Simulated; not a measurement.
# Single-point calculation, with input and output: Ta27CN26 (part 1 of 2)

Ta27CN26 (defect cell, 54 atoms in the cell), computed with DFT PBE, scalar-relativistic, plane waves, PAW, spin-polarised.

The structure derives from an entry of the Crystallography Open Database.

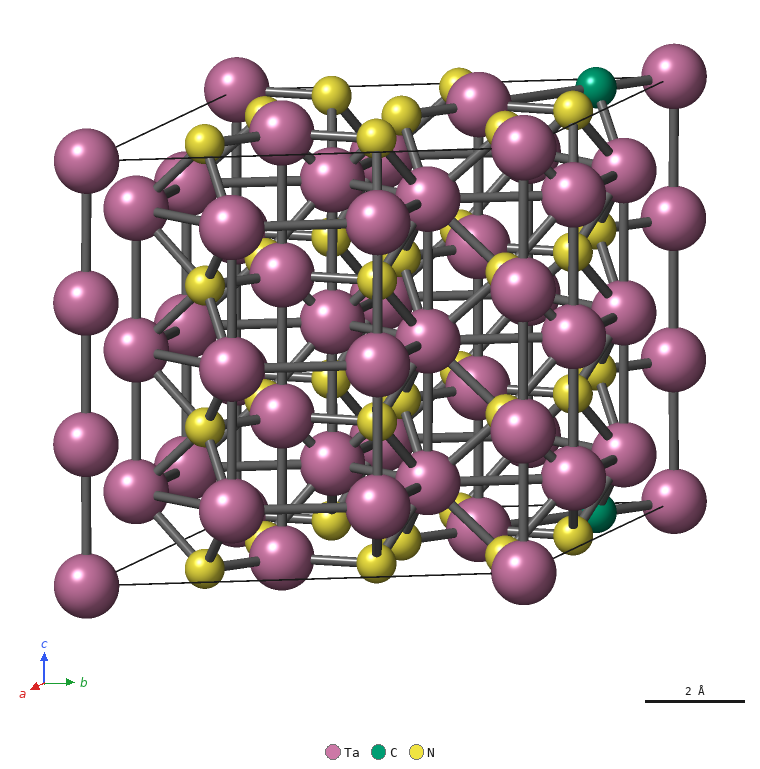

**Figure 1.** The structure as given in the input (ball-and-stick view of the cell of the calculation, seen slightly off an axis).

Summary:

- outcome: converged
- electrons treated: 485
- free energy: −278467.2052 eV
- Fermi energy: 19.664 eV
- gap on the k-point mesh: none (metallic)
- net moment of the cell: 0.00 μB
- integrated absolute moment: 0.00 μB
- largest force (length of the vector): 0.024 eV/Å
- hardware: 8 threads of Arm Neoverse N1, 98 GiB of memory available, shared host
- wall time: 8.1 min (CPU time 63 min)
- peak memory: 7.6 GiB

The program warns: some starting moments were not kept. Spin–orbit coupling is left out, which matters for Ta.

The input:
```yaml
crystal:
  lattice:
    - [7.7865, 4.495538, 0.0]
    - [-7.7865, 4.495538, 0.0]
    - [0.0, 0.0, 8.724]
  atoms:
    - { symbol: Ta, position: [-0.0009945238, 0.0004883993, -0.0001232899] }
    - { symbol: Ta, position: [0.0001424408, -0.0005945994, 0.3335630226] }
    - { symbol: Ta, position: [0.0001747147, -0.0006193186, 0.6662111627] }
    - { symbol: Ta, position: [0.331485159, 0.6682045511, -9.22396e-05] }
    - { symbol: Ta, position: [0.3328279644, 0.666880222, 0.3337074976] }
    - { symbol: Ta, position: [0.33282106, 0.6669078157, 0.6661883472] }
    - { symbol: Ta, position: [0.6669138641, 0.3327862366, -4.46947e-05] }
    - { symbol: Ta, position: [0.6663986294, 0.3333574565, 0.3339015569] }
    - { symbol: Ta, position: [0.6663829553, 0.3333413312, 0.6659613164] }
    - { symbol: Ta, position: [0.3332879637, 0.3337698608, 0.1664461942] }
    - { symbol: Ta, position: [0.3329220117, 0.3334873751, 0.4999496947] }
    - { symbol: Ta, position: [0.3332597089, 0.3337656165, 0.8334747528] }
    - { symbol: Ta, position: [0.6669238677, -0.0002024411, 0.166607528] }
    - { symbol: Ta, position: [0.666481058, -0.000126374, 0.499917393] }
    - { symbol: Ta, position: [0.6669301924, -0.0001999214, 0.8332977602] }
    - { symbol: Ta, position: [-0.0004879748, 0.6667810288, 0.1655635876], spin: 0.2 }
    - { symbol: Ta, position: [-0.0005431607, 0.665999791, 0.4999213292] }
    - { symbol: Ta, position: [-0.0005276249, 0.6667510427, 0.8343297052], spin: 0.2 }
    - { symbol: Ta, position: [0.3328779243, 1.0002503099, 0.1655571356], spin: 0.2 }
    - { symbol: Ta, position: [0.3336840323, 1.000287781, 0.499935275] }
    - { symbol: Ta, position: [0.332902823, 1.000286899, 0.8343646228], spin: 0.2 }
    - { symbol: Ta, position: [0.6658099535, 0.6662837696, 0.1664390467] }
    - { symbol: Ta, position: [0.6661221288, 0.6666783845, 0.4999473204] }
    - { symbol: Ta, position: [0.6658208207, 0.666317484, 0.8334828582] }
    - { symbol: Ta, position: [-0.000122257, 0.3326685401, 0.1666102567] }
    - { symbol: Ta, position: [-0.0002011487, 0.333118458, 0.4999177569] }
    - { symbol: Ta, position: [-0.0001272047, 0.3326445997, 0.8333007055] }
    - { symbol: C, position: [0.1318162262, 0.8678724317, -9.95582e-05], spin: 0.2 }
    - { symbol: "N", position: [0.131290696, 0.8684099543, 0.33395532] }
    - { symbol: "N", position: [0.1313152999, 0.8683337119, 0.6658035368] }
    - { symbol: "N", position: [0.4629504548, 0.5366550101, 4.4717e-06] }
    - { symbol: "N", position: [0.4638184422, 0.5357821553, 0.3329616817] }
    - { symbol: "N", position: [0.4637889793, 0.5357829567, 0.6669583863] }
    - { symbol: "N", position: [0.7980104444, 0.201697473, -2.83664e-05] }
    - { symbol: "N", position: [0.7975092345, 0.2021321433, 0.3330921302] }
    - { symbol: "N", position: [0.7975292875, 0.2021400619, 0.666807057] }
    - { symbol: "N", position: [0.4061484718, 0.2043253756, 7.22e-08] }
    - { symbol: "N", position: [0.4043671752, 0.2030781459, 0.3335592231] }
    - { symbol: "N", position: [0.4043488864, 0.2031105655, 0.6663151941] }
    - { symbol: "N", position: [0.7365049254, 0.8675416099, 1.77155e-05] }
    - { symbol: "N", position: [0.7377866677, 0.8688310502, 0.3329412911] }
    - { symbol: "N", position: [0.7377893108, 0.8688479184, 0.6667779162] }
    - { symbol: "N", position: [0.0692755107, 0.5330009554, 1.4541e-06] }
    - { symbol: "N", position: [0.0707618932, 0.5349401542, 0.3332864672] }
    - { symbol: "N", position: [0.0707317425, 0.5349110696, 0.6666199405] }
    - { symbol: "N", position: [0.132023323, 0.2629507692, -3.6047e-06] }
    - { symbol: "N", position: [0.1307575502, 0.261732598, 0.3329521793] }
    - { symbol: "N", position: [0.1307451991, 0.2617214227, 0.6668007193] }
    - { symbol: "N", position: [0.4666046872, -0.0695524781, 2.09349e-05] }
    - { symbol: "N", position: [0.4646968214, -0.0710273168, 0.3332514899] }
    - { symbol: "N", position: [0.4647154006, -0.0709730875, 0.6666195749] }
    - { symbol: "N", position: [0.795424446, 0.5935902373, -5.6307e-06] }
    - { symbol: "N", position: [0.7966439717, 0.5953711524, 0.3335699001] }
    - { symbol: "N", position: [0.7966420278, 0.5953766263, 0.6663091951] }
magnetization:
  spin_polarized: true
basis:
  ecutwfc: 420
  fft_grid_basis: typed
kpoints:
  mp_grid: { grid: [3, 3, 2] }
hamiltonian:
  xc: pbe
  pseudopotentials: { kind: paw }
scf:
  occupations: { method: gaussian, width: 0.05 }
output:
  forces: true
  stress: false
  eigenvalues: true
  bader: true
  write_density: true
  volumetric_format: npy
  populations: true
```

Run as:
```bash
dft run input.yaml --threads 8 --pin off --max-ram 16384MiB --backend cpu --events-out ev --progress --plain --runs-dir out
```

What the program printed:
```
Engine: dft, aarch64-unknown-linux-gnu
Pseudopotentials: kind: paw
Pseudopotential: Ta, paw, valence charge 13, recommended cutoff 420 eV (normal), Ta.paw
Pseudopotential: C, paw, valence charge 4, recommended cutoff 420 eV (normal), C.paw
Pseudopotential: N, paw, valence charge 5, recommended cutoff 420 eV (normal), N.paw
Functional definition: PBE
  parameter kappa = 0.804
  parameter beta = 0.06672455060314922
  exchange = pbe_x(kappa = kappa, mu = beta*pi^2/3)
  correlation = pbe_c(beta = beta)
Crystal: 54 atoms, lattice volume = 610.759 Å³
Basis set: ecut = 420 eV, 11873 PW (Γ), exchange–correlation on 128×128×120 points (8 copies of the dense FFT grid, shifted against one another)
Bands: 297, of which v1, the nominal top of the filled ones, is band 243 counted from 1 (242 counted from 0)
Symmetry: 1 space group operations
Space group: P1 (ITA 1), of the structure as read, at distance tolerance 8.5e-5 Å
Magnetic group: BNS 1.1 (UNI 1), of the structure as read, at distance tolerance 8.5e-5 Å
k-points: 10 of 18 (time reversal used)
Non-local potential: Ta, projectors of the file, l = 0: 3, l = 1: 2, l = 2: 2, l = 3: 1
Non-local potential: C, projectors of the file, l = 0: 2, l = 1: 2, l = 2: 1
Non-local potential: N, projectors of the file, l = 0: 2, l = 1: 2, l = 2: 1
PAW form: soft (Blöchl's): semilocal exchange-correlation on the pseudo side does not see the compensation charge
PAW one-centre angular grid: Ta, 590 points (default); XC on 64 Gauss nodes
PAW one-centre angular grid: C, 110 points (default); XC on 64 Gauss nodes
PAW one-centre angular grid: N, 110 points (default); XC on 64 Gauss nodes
Initial density: superposition of atomic densities (chi_scale 0.1, normalization cell, long waves kept (reshape's long-wave potential 0.19 eV rms))
Starting moments: Σ|m| = 1 μB on 5 of 54 sites
Initial wavefunctions: pseudopotential atomic-orbital guess
Functional: x = pbe(κ = 0.804, μ = 0.2195149727645171), c = pbe(β = 0.06672455060314922)
SCF iter   1: F=—  HF=-278466.716262 eV  |F-HF|=—  |Δ(HF+E_count)|=         —  Δρ=3.75e-2 (↑3.68e-2 ↓3.75e-2)  dr2=5.43e1  dr2_m=3.53e-2  M=0.028 μB ∫|m|=0.142 μB  β_m=0.30  ethr=3.10e-3  ⟨swp⟩=5.7  Hψ=22016  notcnv=0  defer=329
Mixer restart at iter 1: flushing history
preconditioner: auto → Resta (q_TF=auto, 2.625 Å⁻¹)  ε∞=7.2  [insulator: Δε(μ)=0.106 eV  Ē_g=9.915 eV  σ=0.050 eV  W_gap=0.54  n_scr=198 (ndim 8)  ℏωp=24.6 eV  f_vac=0.000  D(μ)=10.10/eV (n_scr^D=58)  ε∞_Penn≈7.2]
spin=Collinear: Resta preconditioning applied to the charge; magnetization (m = ρ↑ − ρ↓) channel mixes plain (no charge-response kernel on spin).
SCF iter   2: F=—  HF=-278464.541942 eV  |F-HF|=—  |Δ(HF+E_count)|=    2.17e0  Δρ=2.27e-2 (↑2.21e-2 ↓2.27e-2)  dr2=1.65e1  dr2_m=1.75e-2  M=0.042 μB ∫|m|=0.112 μB  β_m=0.47  ethr=3.10e-3  ⟨swp⟩=2.6  Hψ=9450  notcnv=0  defer=940
preconditioner: auto → Kerker (q_TF=auto, 2.625 Å⁻¹)  [metal: Δε(μ)=0.053 eV  Ē_g=9.691 eV  σ=0.050 eV  W_gap=0.48  n_scr=198 (ndim 8)  ℏωp=24.6 eV  f_vac=0.000  D(μ)=15.37/eV (n_scr^D=82)]
spin=Collinear: Kerker preconditioning applied to the charge; magnetization (m = ρ↑ − ρ↓) channel mixes plain (no charge-response kernel on spin).
SCF iter   3: F=—  HF=-278467.265707 eV  |F-HF|=—  |Δ(HF+E_count)|=    2.72e0  Δρ=9.59e-3 (↑9.42e-3 ↓9.59e-3)  dr2=2.08e0  dr2_m=2.16e-3  M=0.021 μB ∫|m|=0.054 μB  β_m=0.68  ethr=3.10e-3  ⟨swp⟩=2.6  Hψ=8324  notcnv=0  defer=940
SCF iter   4: F=—  HF=-278467.168576 eV  |F-HF|=—  |Δ(HF+E_count)|=   9.71e-2  Δρ=2.24e-3 (↑2.24e-3 ↓2.22e-3)  dr2=1.81e-1  dr2_m=1.10e-5  M=0.002 μB ∫|m|=0.011 μB  β_m=0.80  ethr=4.28e-4  ⟨swp⟩=2.0  Hψ=9126  notcnv=0  defer=974
SCF iter   5: F=—  HF=-278467.199681 eV  |F-HF|=—  |Δ(HF+E_count)|=   3.11e-2  Δρ=7.61e-4 (↑7.56e-4 ↓7.61e-4)  dr2=2.06e-2  dr2_m=2.18e-6  M=0.000 μB ∫|m|=0.003 μB  β_m=0.85  ethr=3.73e-5  ⟨swp⟩=2.0  Hψ=8766  notcnv=0  defer=974
SCF iter   6: F=—  HF=-278467.204766 eV  |F-HF|=—  |Δ(HF+E_count)|=   5.09e-3  Δρ=2.82e-4 (↑2.82e-4 ↓2.82e-4)  dr2=2.64e-3  dr2_m=1.06e-7  M=0.000 μB ∫|m|=0.001 μB  β_m=0.92  ethr=4.24e-6  ⟨swp⟩=2.0  Hψ=8467  notcnv=0  defer=974
SCF iter   7: F=—  HF=-278467.205239 eV  |F-HF|=—  |Δ(HF+E_count)|=   4.74e-4  Δρ=1.27e-4 (↑1.27e-4 ↓1.27e-4)  dr2=7.88e-4  dr2_m=9.87e-9  M=0.000 μB ∫|m|=0.000 μB  β_m=0.96  ethr=5.43e-7  ⟨swp⟩=2.0  Hψ=8632  notcnv=0  defer=974
SCF iter   8: F=—  HF=-278467.205121 eV  |F-HF|=—  |Δ(HF+E_count)|=   1.19e-4  Δρ=6.09e-5 (↑6.09e-5 ↓6.08e-5)  dr2=9.21e-5  dr2_m=7.65e-10  M=-0.000 μB ∫|m|=0.000 μB  β_m=0.87  ethr=1.62e-7  ⟨swp⟩=2.0  Hψ=8612  notcnv=0  defer=974
SCF iter   9: F=—  HF=-278467.205246 eV  |F-HF|=—  |Δ(HF+E_count)|=   1.25e-4  Δρ=1.80e-5 (↑1.80e-5 ↓1.79e-5)  dr2=1.76e-5  dr2_m=2.43e-10  M=-0.000 μB ∫|m|=0.000 μB  β_m=0.93  ethr=1.90e-8  ⟨swp⟩=2.0  Hψ=8636  notcnv=0  defer=974
SCF iter  10: F=—  HF=-278467.205248 eV  |F-HF|=—  |Δ(HF+E_count)|=   2.33e-6  Δρ=6.06e-6 (↑6.06e-6 ↓5.99e-6)  dr2=1.84e-6  dr2_m=8.38e-11  M=0.000 μB ∫|m|=0.000 μB  β_m=0.97  ethr=3.63e-9  ⟨swp⟩=2.0  Hψ=8120  notcnv=0  defer=974
SCF iter  11: F=—  HF=-278467.205248 eV  |F-HF|=—  |Δ(HF+E_count)|=   1.53e-7  Δρ=2.72e-6 (↑2.71e-6 ↓2.72e-6)  dr2=3.21e-7  dr2_m=5.51e-12  M=0.000 μB ∫|m|=0.000 μB  β_m=0.91  ethr=3.79e-10  ⟨swp⟩=2.0  Hψ=8579  notcnv=0  defer=974
SCF iter  12: F=—  HF=-278467.205248 eV  |F-HF|=—  |Δ(HF+E_count)|=   3.55e-9  Δρ=1.02e-6 (↑1.02e-6 ↓1.02e-6)  dr2=4.37e-8  dr2_m=9.11e-13  M=0.000 μB ∫|m|=0.000 μB  β_m=0.96  ethr=6.62e-11  ⟨swp⟩=2.0  Hψ=8632  notcnv=0  defer=974
SCF iter  13: F=-278467.205248 eV  HF=-278467.205248 eV  |F-HF|=8.15e-9  |Δ(HF+E_count)|=   2.15e-9  Δρ=5.13e-7 (↑5.13e-7 ↓5.13e-7)  dr2=9.91e-9  dr2_m=4.21e-14  M=0.000 μB ∫|m|=0.000 μB  ethr=9.00e-12  ⟨swp⟩=11.2  Hψ=27662  notcnv=0
SCF 1 converged in 13 iterations: F = -278467.205248 eV  dr2 = 9.91e-9
  greatest PAW one-centre occupation: 1.000 electrons in one spin orbital (limit 2), on the Ta atom at site 0 (counted from 0), in its partial waves of l = 0
```

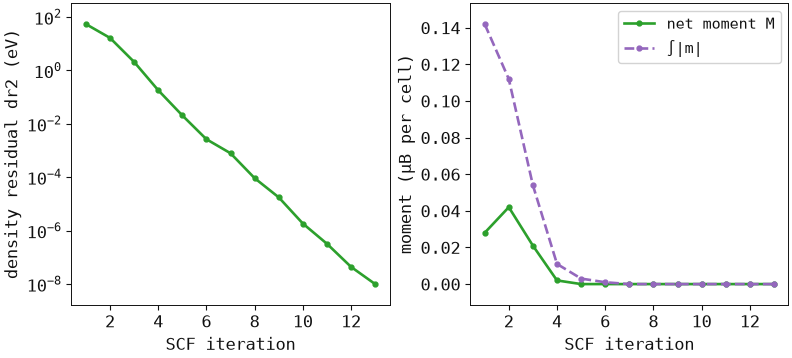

**Figure 2.** Convergence of the self-consistent field: density residual dr2 and magnetic moment against the SCF iteration. The residual falls at every step. The net moment stays at 0.0 μB per cell, and ∫|m| falls to zero.

```
WARN: the starting moments were not kept: the SCF closed with an absolute magnetisation of 8.6e-7 μB, where they sum to 1 μB in size (5 sites). That is at most 0.1 of that sum. Measured as dr2_m measures the in/out step, that magnetisation stands 8.8e-15 eV from none, at or under the dr2_threshold of 1.0e-7 eV: it is no larger than a step whose dr2_m would equal this threshold. The system may hold no moment; this SCF shows only that its start led to no more than that. To try another start: raise the starting moments (crystal.atoms[].spin, magnetization.per_species, magnetization.initial_magnetization, or on a non-collinear deck that types none of these the spinor_matrix: blocks that start its atoms; where the total moment is fixed, keep their sum and leave initial_magnetization as it is; typed ones take the place of any that the run laid by itself, positive ones on a crystal's lanthanoids without a Hubbard term where scf.initial_density.shell_occupations: [] is typed) or, if the notice of its spin-set hold's release reads "site moments contracting" or "site moments show no strong build", lengthen the hold (scf.mixing.spin_hold: { on: { confirm: 4 } }). Each may lead to a state that holds a moment. A second SCF, from the converged charge density, with the starting moments and any scf.initial_density.shell_occupations laid on it anew, would have followed, and was not run: the deck does not ask for one (magnetization.retry_lost_moments is false, the default). To let it run, set magnetization.retry_lost_moments: true and run the deck again, where that key's refused combinations let it; where memory then withholds it, that run's warning says so.
SCF converged after 13 iterations
Magnetization: 0.0000 μB (242.5000 up, 242.5000 down)
Absolute magnetization: 0.0000 μB (∫|ρ↑−ρ↓|, with the PAW one-centre terms)
Spin contamination: 0.0000 ħ² per cell (⟨S²⟩ above its minimum at these occupations)
Per-site moments (μB) at R_I (Å): [(8.61409012504601e-9, 0.8430372588515352), (-5.870170248752691e-9, 0.8419887780384127), (-1.7304803159338993e-8, 0.8421296957933965), (8.611116464353602e-9, 0.8423366317952068), (-2.588321761632325e-9, 0.8417463076152548), (-1.386364115771119e-8, 0.841821726036968), (8.173517692986345e-9, 0.8375908741767628), (-9.764281339848103e-10, 0.8415755812451461), (-1.4485013931528981e-8, 0.8416414478851824), (-8.14947712559912e-9, 0.8882093816711039), (5.122069464040049e-9, 0.8891108904622086), (9.193362023241916e-10, 0.8883131602637236), (-6.9334790267324545e-9, 0.8868030918559165), (4.975926555142128e-9, 0.8900309316183895), (1.3587449742345088e-9, 0.8871504711169635), (8.606709910830757e-10, 0.8868263560537737), (-4.6629258051810355e-9, 0.889750672675137), (7.465536831825988e-9, 0.8866851562094591), (3.356734938453715e-10, 0.8867849336439492), (-4.877128818940413e-9, 0.8898358280659054), (7.0574063151327014e-9, 0.8865627663113822), (-6.06250765020496e-9, 0.8881802523924753), (3.4251163713406207e-9, 0.8892054793320503), (2.928556709580838e-9, 0.8883742172228192), (-6.248246599193484e-9, 0.8868683311648777), (4.601511869226934e-9, 0.8900145363249268), (2.1557452094371173e-9, 0.887151184926703), (4.239735308071726e-8, 0.8525324496410119), (1.2210766881709569e-8, 0.8419887780384127), (1.6252567651068567e-8, 0.8421296957933965), (-4.049621682099712e-9, 0.8447856596665853), (2.700774467887699e-9, 0.8418146885443788), (8.168159049408405e-9, 0.8418285962459462), (-7.95227664557654e-9, 0.8421213015391732), (-1.5487670678487098e-10, 0.8426099955975319), (6.49107972977172e-9, 0.8426479621850638), (7.228158229259878e-9, 0.8375908741767628), (4.880373860330099e-9, 0.8416323675631936), (1.1673784690072271e-8, 0.8416414478851824), (-8.461680824123413e-9, 0.8431573708377281), (1.0490231767559129e-9, 0.8426746675478136), (6.373345648145659e-9, 0.8427699185106218), (3.073405718715073e-9, 0.8423366317952068), (4.693491358580458e-9, 0.8417463076152548), (9.761591703683108e-9, 0.841821726036968), (-8.329112651830953e-9, 0.8430372588515352), (1.2863365593613625e-9, 0.842582264244876), (6.4187521850831954e-9, 0.842626051440506), (3.3641646514551413e-9, 0.8424370165078348), (5.028370924967745e-9, 0.8418301128664872), (9.619531742172962e-9, 0.8419156594896912), (5.755837025106141e-9, 0.8377139212670542), (4.782971661686235e-9, 0.8415755812451461), (9.814951065607837e-9, 0.8416450043365894)]
Free energy (F): -278467.205248 eV
Harris-Foulkes:  -278467.205248 eV  (|F-HF|=8.15e-9)
Internal energy: -278467.177552 eV  (E = F + TS)
E sigma→0 (E₀):  -278467.191400 eV
Entropy (-TS):   -0.027696 eV (-0.513 meV/atom)
Fermi energy:    19.664467 eV
--- Per-component energies (eV) ---
  E_band       = -1933.970112
  E_kinetic    = 13456.188757
  E_local      = -18170.763657  (includes V_loc(G=0)·N_el)
  E_nonlocal   = 1606.447714
  E_hartree    = 6176.869587
  E_xc         = -7544.423091
  E_vxc        = -7603.918800  (∫ρ·V_xc dr)
  E_paw        = -230131.581083  (= ΣΔE_a)
  E_vpaw       = -3575.672402  (= ΣTr[D̂ρ^β])
  E_aug_tail   = 0.007695  (compensation charges beyond the density's cutoff)
  E_ewald      = -43859.923473
  E_smearing   = -0.027696  (= −TS)
  E_closure    = 0.000000  (closes the sum)
  Σ components = -278467.205248   (vs F -278467.205248, Δ=0.00e0)
```
